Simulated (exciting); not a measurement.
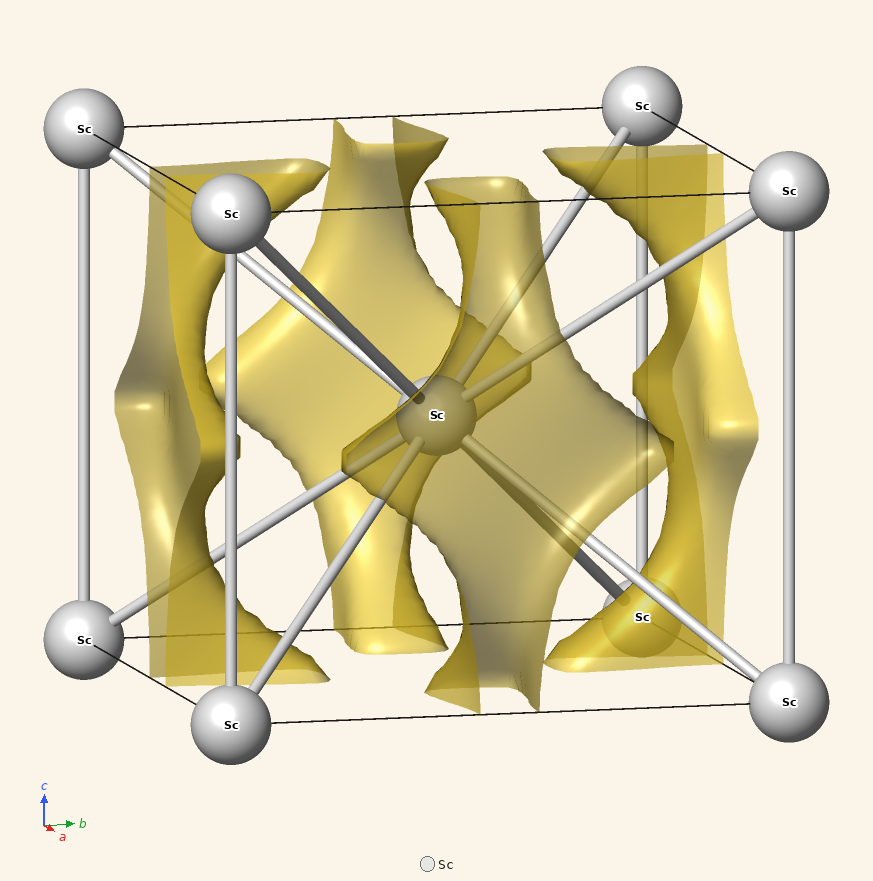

The picture shows: Sc. Isosurface of the electron localisation function at 0.6 (yellow), seen slightly off an axis. Core shells and regions of very low density are left out. Sticks mark near contacts.

Space group I4/mmm; a structure from a database of computed crystals, not necessarily the ambient phase.

Level of theory: exciting sodium, Kohn-Sham DFT of a periodic cell, PBE, all-electron LAPW+lo, shipped species files.

**Describe the localisation domains.**

The ELF exceeds this value in channels that run through the cell in one direction, counted in one cell of 2 atoms. Any copies at cell faces, edges or corners count once. There are no localised bonds or lone pairs at this value.

Values along the shortest contacts:
Sc–Sc (3.21 Å): the ELF is about 0.15 at the midpoint; no localised pair shows between them. Sc–Sc (3.44 Å): the ELF is about 0.45 at the midpoint (no shared electron pair shows on this line).

Run time: the PBE single point behind this took 81 s of wall time on one thread of Arm Neoverse V2. The command was `OMP_NUM_THREADS=1 exciting_smp`. The host was shared, so the time is rough.
